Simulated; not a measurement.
# Bands by layer and vacuum level of bilayer T-MgI2, part 4 of 4

How far below the vacuum do the levels of bilayer T-MgI2 lie, and where along the normal do they sit?

DFT, PBE, plane-wave PAW, default files, scalar-relativistic (the session's first sound run).

So far. Step 4 (Bands by layer): The largest force component on a free atom is 0.098 eV/Å. The relaxation held a dispersion term that this run leaves out, so the two needn't agree; the term doesn't enter the levels.

## (7) With RPBE

This step: DFT, RPBE, plane-wave PAW, default files, scalar-relativistic.

System of this step: MgI2. The cell holds 6 atoms: 4 I and 2 Mg. Cell: a = 4.133 Å, b = 4.133 Å, c = 25.320 Å, α = 90.0°, β = 90.0°, γ = 120.0°. It derives from MgI2. How the cell was made: sheets cut from a layered crystal; 2 sheets. Regions: L1, 1 atom (1 I); L2, 1 atom (1 Mg); L3, 1 atom (1 I); rest, 3 atoms (2 I and 1 Mg). Vacuum lies along c.

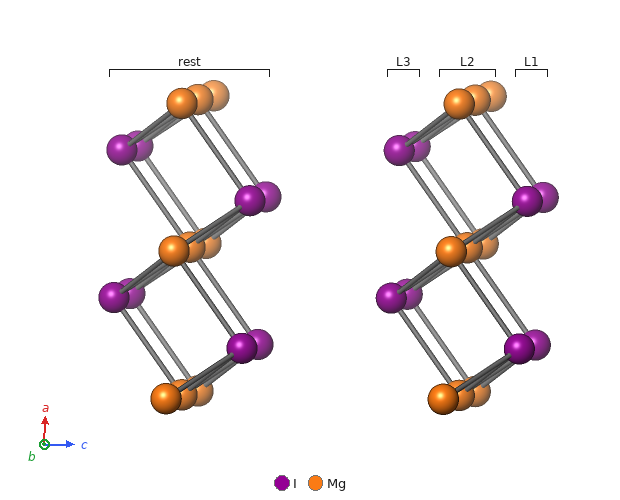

The cell of this step (iodine purple, magnesium orange). 2×2×1 cells are drawn. Some periodic images of atoms are drawn too.

The run is repeated with RPBE on the same cell, to see how much the levels hang on the functional.

Contents of input.yaml:

```yaml
crystal:
  lattice:
    - [4.1326979883, 0.0, 0.0]
    - [-2.0663489942, 3.579021444, 0.0]
    - [0.0, 0.0, 25.32]
  atoms:
    - { symbol: I, position: [0.3333333333, 0.6666666667, 0.7013936852] }
    - { symbol: Mg, position: [0.0, 0.0, 0.6350581282] }
    - { symbol: I, position: [0.6666666667, 0.3333333333, 0.5688549561] }
    - { symbol: I, position: [0.3333333333, 0.6666666667, 0.4311450439] }
    - { symbol: Mg, position: [0.0, 0.0, 0.3649418718] }
    - { symbol: I, position: [0.6666666667, 0.3333333333, 0.2986063148] }
kpoints:
  mp_grid: { grid: [6, 6, 1] }
scf:
  occupations: { method: fermi_dirac, width: 0.02 }
  n_extra_bands: 12
hamiltonian:
  xc: rpbe
  pseudopotentials: { kind: paw }
output:
  forces: true
  write_potential: true
  volumetric_format: []
  eigenstates:
    kpoints:
      - [0.33333333, 0.33333333, 0.0]
      - [0.31666667, 0.31666667, 0.0]
      - [0.3, 0.3, 0.0]
      - [0.28333333, 0.28333333, 0.0]
      - [0.26666667, 0.26666667, 0.0]
      - [0.25, 0.25, 0.0]
      # [... 40 more points ...]
      - [0.36666667, 0.26666667, 0.0]
      - [0.35, 0.3, 0.0]
    e_range: [-8.0, 6.0]
    unfold:
      supercell_matrix: [[1, 0, 0], [0, 1, 0], [0, 0, 1]]
      layers:
        axis: 3
        edges: [0.140629, 0.398043, 0.400563, 0.599437, 0.601956, 0.859371]
```

Command:

```sh
dft run input.yaml --threads 4 --pin off --max-ram 12288MiB --backend cpu --events-out ev --progress --plain --runs-dir out
```

Numbers of over 12 decimals in the logs are rounded to 6 here.

The program printed:

```text
[...]
Crystal: 6 atoms, lattice volume = 374.508 Å³
Basis set: ecut = 420 eV, 7189 PW (Γ), exchange–correlation on 60×60×360 points (8 copies of the dense FFT grid, shifted against one another)
Bands: 56, of which v1, the nominal top of the filled ones, is band 44 counted from 1 (43 counted from 0)
Symmetry: 12 space group operations
[...]
k-points: 7 of 36
[...]
SCF iter   1: F=—  HF=-33947.652039 eV  |F-HF|=—  |Δ(HF+E_count)|=         —  Δρ=1.43e-3  dr2=1.01e-2  ethr=1.77e-3  ⟨swp⟩=12.1  Hψ=2094  notcnv=0  defer=5
[...]
SCF iter   8: F=-33947.656418 eV  HF=-33947.656418 eV  |F-HF|=3.66e-9  |Δ(HF+E_count)|=   4.50e-7  Δρ=1.46e-6  dr2=2.11e-8  ethr=1.14e-10  ⟨swp⟩=20.7  Hψ=3299  notcnv=0
SCF 1 converged in 8 iterations: F = -33947.656418 eV  dr2 = 2.11e-8
[...]
SCF converged after 8 iterations
Free energy (F): -33947.656418 eV
[...]
Internal energy: -33947.656418 eV  (E = F + TS)
E sigma→0 (E₀):  -33947.656418 eV
Fermi energy:    1.732906 eV
[...]
--- Forces (eV/Å), atoms counted from 1 ---
  atom   1  I     -0.00000000     0.00000000     0.24560605
  atom   2  Mg     0.00000000    -0.00000000     0.03092344
  atom   3  I      0.00000000    -0.00000000    -0.02897244
  atom   4  I     -0.00000000     0.00000000     0.02897244
  atom   5  Mg    -0.00000000     0.00000000    -0.03092344
  atom   6  I      0.00000000    -0.00000000    -0.24560605
  max |Σ_I F_I| component: 1.81e-20 eV/Å
--- Band table (eV; the first three rows and the last of 7) ---
  k-point 0: bands = [... 40 lower, -0.1806, -0.1806, -0.1333, -0.1333, 3.9830, 4.4347, 4.9120, 4.9525, ... 8 higher]
  k-point 1: bands = [... 40 lower, -0.6919, -0.3952, -0.2888, -0.2097, 4.6801, 4.8054, 5.4248, 5.5290, ... 8 higher]
  k-point 2: bands = [... 40 lower, -0.8384, -0.6177, -0.5554, -0.4441, 3.9811, 4.1589, 5.2843, 5.5786, ... 8 higher]
  k-point 6: bands = [... 40 lower, -1.1305, -1.1305, -0.7836, -0.7836, 4.1530, 4.6158, 6.0440, 6.0440, ... 8 higher]
```

The job ended after 12 s (4 threads of Intel Xeon Platinum 8488C (Sapphire Rapids), shared host; peak memory 1 GiB; 43 s of CPU time).

This step gave:

| Item | Value |
| --- | --- |
| free energy | -33947.6564 eV |
| Fermi energy | 1.733 eV |
| symmetry operations | 12 |
| gap on the k-mesh | 3.738 eV |
| ionisation potential, upper face | 6.276 eV |
| upper vacuum level less the lowest empty level (Kohn–Sham affinity) | 2.537 eV |
| ionisation potential, lower face | 6.276 eV |

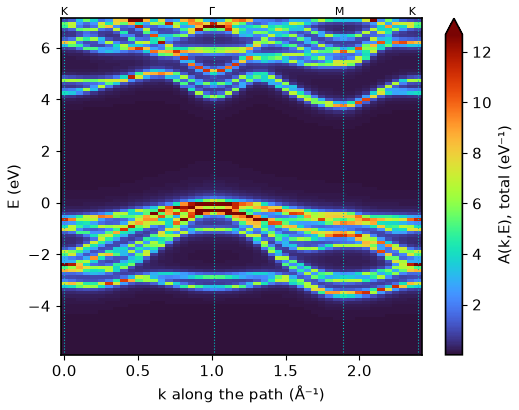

A(k,E), total over k along the path and E. Zero: valence-band maximum.

Peaks of A(k,E) at the labelled points: for each region the eleven nearest the zero at most, each over 6 % of that point's highest, and the highest may be left out; weight and spread sum the levels within three half widths or 0.3 eV, so near peaks share levels. Peaks of the spectral function, the first 40 of 98 rows:

```
point  weight on  E (eV)  A (1/eV)  weight near the peak  rms spread of levels (eV)
    K      total   -3.19     7.938                     2                      0.048
    K      total   -3.11      7.86                     2                      0.048
    K      total   -2.59     13.49                     4                      0.108
    K      total   -2.37      13.3                     4                      0.108
    K      total   -2.05     7.219                     2                      0.079
    K      total   -1.91     7.141                     2                      0.079
    K      total   -0.99     13.01                     2                          0
    K      total   -0.65     12.98                     2                          0
    K      total    4.29      6.46                     1                          0
    K      total    4.75     6.448                     1                          0
    K      total    6.19     12.42                     2                          0
    K        top   -3.19     2.297                 0.608                      0.048
    K        top   -3.11     2.486                 0.608                      0.048
    K        top   -2.59     3.533                 1.225                      0.107
    K        top   -2.37     4.662                 1.225                      0.107
    K        top   -2.05     2.141                  0.56                      0.079
    K        top   -1.91     1.913                  0.56                      0.079
    K        top   -0.99     4.286                 0.661                          0
    K        top   -0.65     3.732                 0.573                          0
    K        top    4.29     2.193                 0.339                          0
    K        top    4.75     2.463                 0.383                          0
    K        top    6.19     4.256                 0.685                          0
    K     middle   -3.19     3.226                 0.755                      0.048
    K     middle   -3.11     2.778                 0.755                      0.048
    K     middle   -2.59     6.228                   1.5                      0.105
    K     middle   -2.37     3.842                   1.5                      0.105
    K     middle   -2.05     2.877                  0.86                      0.079
    K     middle   -1.91     3.234                  0.86                      0.079
    K     middle   -0.99     4.286                 0.655                          0
    K     middle   -0.65      5.33                 0.825                          0
    K     middle    4.29     2.006                 0.311                          0
    K     middle    4.75     1.474                 0.227                          0
    K     middle    6.19       3.8                 0.613                          0
    Γ      total   -3.29     6.268                     1                          0
    Γ      total   -2.85     6.398                     1                          0
    Γ      total   -1.05     6.449                     1                          0
    Γ      total   -0.31     25.14                     7                      0.122
    Γ      total   -0.03     21.66                     7                      0.135
    Γ      total    4.13     6.272                     1                          0
    Γ      total    4.57     6.604                     1                          0
```

The planar mean, electrostatic potential oscillates, so the rows of the table below give means over windows of 2 Å about each position, cut where the curve ends. Its maxima inside the range that stand out by 2 % of the span (Å: eV): 8.6: -0.795, 10.0: -0.896, 12.7: 5.57, 15.3: -0.896, 16.7: -0.795. Its minima: 8.2: -1.61, 9.3: -4.73, 10.3: -1.61, 15.1: -1.61, 16.0: -4.73, 17.2: -1.61.

From the valence-band maximum. Table of planar mean, electrostatic potential by z; means over each step:

```
z (Å)  planar mean, electrostatic potential (eV)
    0                                       6.28
    2                                       6.28
    4                                       6.27
    6                                       4.75
    8                                     -0.990
   10                                      -2.02
   12                                       3.02
   14                                      0.873
   16                                      -2.28
   18                                      0.404
   20                                       6.04
   22                                       6.28
   24                                       6.28
```

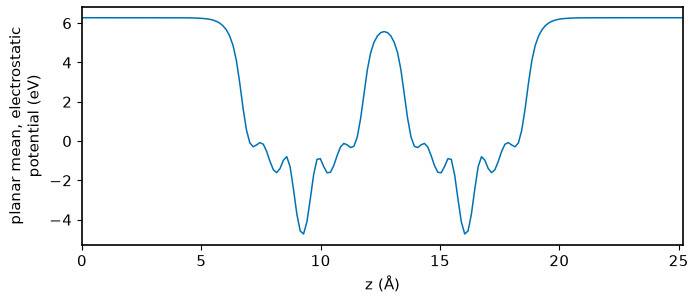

Planar mean, electrostatic potential against z.

Levels are drawn here with a half width of 0.05 eV, so heights of A(k,E) don't compare between steps with other widths.

Side by side:

```
                                                                quantity  this run  base run  difference
                                   ionisation potential, upper face (eV)    6.2757    6.3364     -0.0607
upper vacuum level less the lowest empty level (Kohn–Sham affinity) (eV)    2.5372    2.7349      -0.198
                                                  gap on the k-mesh (eV)    3.7385    3.6014       0.137
```

One result that differs is the upper vacuum level less the lowest empty level (Kohn–Sham affinity), 2.54 eV against 2.73 eV.

## (8) Maps in the surface zone

This step: DFT, PBE, plane-wave PAW, default files, scalar-relativistic.

Analysers record intensity over the zone at fixed energy, so the same weights are taken on a square grid of wave vectors.

input.yaml, the sections that differ from step 7:

```yaml
hamiltonian:
  xc: pbe
  pseudopotentials: { kind: paw }
output:
  forces: true
  write_potential: true
  volumetric_format: []
  eigenstates:
    kpoints:
      - [0.2850374, -0.2616945, 0.0]
      - [0.3744077, -0.3063797, 0.0]
      - [0.463778, -0.3510648, 0.0]
      - [-0.4468516, -0.39575, 0.0]
      - [-0.3574813, -0.4404351, 0.0]
      - [-0.268111, -0.4851203, 0.0]
      # [... 75 more points ...]
      - [-0.0893703, 0.0446852, 0.0]
      - [0.0, 0.0, 0.0]
    e_range: [-3.0, 1.5]
    unfold:
      supercell_matrix: [[1, 0, 0], [0, 1, 0], [0, 0, 1]]
      layers:
        axis: 3
        edges: [0.140629, 0.398043, 0.400563, 0.599437, 0.601956, 0.859371]
# crystal, kpoints, scf: as in step 7
```

The program printed:

```text
[...]
Crystal: 6 atoms, lattice volume = 374.508 Å³
Basis set: ecut = 420 eV, 7189 PW (Γ), exchange–correlation on 60×60×360 points (8 copies of the dense FFT grid, shifted against one another)
Bands: 56, of which v1, the nominal top of the filled ones, is band 44 counted from 1 (43 counted from 0)
Symmetry: 12 space group operations
[...]
k-points: 7 of 36
[...]
SCF iter   1: F=—  HF=-33905.568465 eV  |F-HF|=—  |Δ(HF+E_count)|=         —  Δρ=5.77e-4  dr2=3.08e-3  ethr=1.77e-3  ⟨swp⟩=14.3  Hψ=2255  notcnv=0  defer=6
[...]
SCF iter   8: F=-33905.569335 eV  HF=-33905.569335 eV  |F-HF|=4.30e-9  |Δ(HF+E_count)|=   2.33e-8  Δρ=3.52e-7  dr2=7.20e-10  ethr=3.21e-11  ⟨swp⟩=11.0  Hψ=2316  notcnv=0
SCF 1 converged in 8 iterations: F = -33905.569335 eV  dr2 = 7.20e-10
[...]
SCF converged after 8 iterations
[...]
Free energy (F): -33905.569335 eV
[...]
Internal energy: -33905.569335 eV  (E = F + TS)
E sigma→0 (E₀):  -33905.569335 eV
Fermi energy:    1.589812 eV
[...]
--- Forces (eV/Å), atoms counted from 1 ---
  atom   1  I     -0.00000000     0.00000000     0.09791855
  atom   2  Mg     0.00000000    -0.00000000     0.02530894
  atom   3  I      0.00000000    -0.00000000     0.01046626
  atom   4  I     -0.00000000     0.00000000    -0.01046626
  atom   5  Mg    -0.00000000     0.00000000    -0.02530894
  atom   6  I      0.00000000    -0.00000000    -0.09791855
  max |Σ_I F_I| component: 1.39e-17 eV/Å
--- Band table (eV; the first three rows and the last of 7) ---
  k-point 0: bands = [... 40 lower, -0.2574, -0.2574, -0.2078, -0.2078, 3.7438, 4.2312, 4.7045, 4.7419, ... 8 higher]
  k-point 1: bands = [... 40 lower, -0.7708, -0.4714, -0.3663, -0.2838, 4.4757, 4.6139, 5.2740, 5.4167, ... 8 higher]
  k-point 2: bands = [... 40 lower, -0.9244, -0.6967, -0.6361, -0.5204, 3.7741, 3.9588, 5.0900, 5.4009, ... 8 higher]
  k-point 6: bands = [... 40 lower, -1.2235, -1.2235, -0.8646, -0.8646, 3.9452, 4.4308, 5.8663, 5.8663, ... 8 higher]
```

Run time: 17 s. Hardware: 4 threads; peak memory 1.3 GiB.

Numbers from this step:

| Quantity | Value |
| --- | --- |
| free energy | -33905.5693 eV |
| Fermi energy | 1.590 eV |
| gap on the k-mesh | 3.601 eV |
| ionisation potential, upper face | 6.336 eV |
| upper vacuum level less the lowest empty level (Kohn–Sham affinity) | 2.735 eV |
| ionisation potential, lower face | 6.336 eV |

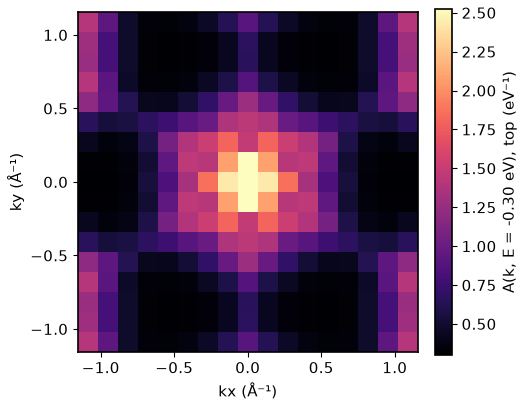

A(k, E = -0.30 eV), top over kx and ky. Zero: valence-band maximum; centre [0, 0, 0]; axes [1, 0, 0], [0, 1, 0].

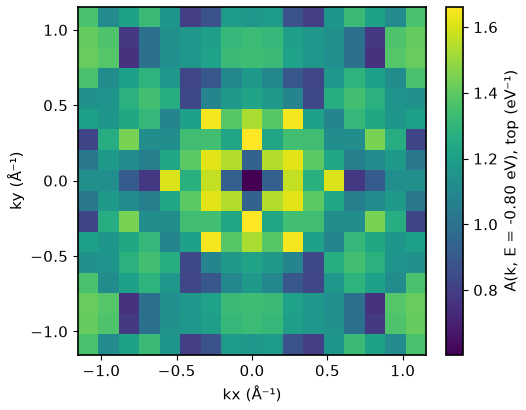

A(k, E = -0.80 eV), top over kx and ky. Zero: valence-band maximum; centre [0, 0, 0]; axes [1, 0, 0], [0, 1, 0].

Levels are drawn here with a half width of 0.2 eV, so heights of A(k,E) don't compare between steps with other widths.

In the map at -0.30 eV the intensity peaks 0.00 Å⁻¹ from the map's centre (the map runs past the first zone), and 35 % of the points pass 30 % of that peak; the grid step of 0.14 Å⁻¹ is coarse against sharp contours.

## (9) Outcome

```json
{
 "ionisation potential": "6.34 eV",
 "electron affinity (Kohn–Sham)": "2.73 eV",
 "I core shifts among the listed atoms, from the last listed one": "+0.00 to +0.03 eV"
}
```

In words: The valence top of bilayer T-MgI2 lies 6.34 eV below the vacuum and the lowest empty level 2.73 eV without spin–orbit coupling (5.97 and 2.72 eV with it). The gap on the path is indirect, from Γ to M. The scalar-relativistic gap is 0.11 eV wider than in the crystal as given, the usual direction, since the bands that disperse along the stacking narrow in few sheets; relaxation of the sheet may add to it. Core shifts: I +0.00 to +0.03 eV. At 21.2 eV the valence spectrum has its highest listed peaks within 9.75 eV at 0.7 eV (I 5p) and 2.9 eV (I 5p). At 1486.7 eV the valence spectrum has its highest listed peaks within 13 eV at 0.7 eV (I 5p), 2.9 eV (I 5p) and 11.3 eV (I 5s). The shell named is the one with most of the intensity, cross sections included, not always the one with most states there. In the main run, from 1486.7 eV towards hard X-rays the I 5s share grows by 14 points, as its cross section falls more slowly with photon energy than those of the shells it gains on. With spin-orbit coupling on, the ionisation potential moves from 6.34 to 5.97 eV. With RPBE, the ionisation potential moves from 6.34 to 6.28 eV. The affinity uses the Kohn–Sham gap, which is too small, so the true affinity is lower and the true ionisation potential usually higher.

[Logs are printed without paths, hosts, clocks, repeated set-up lines and the standing remarks that a program may print on its own settings, such as how far it seeks lower states.]

[Hosts, paths, dates, database ids (printed as entryN), source tags and the programs' standing remarks are cut or masked in the printed files.]

[Maps of the electrostatic potential energy from the program leave out the sawtooth potential of an applied field or a dipole correction, so their vacuum need not be flat; work functions include it.]
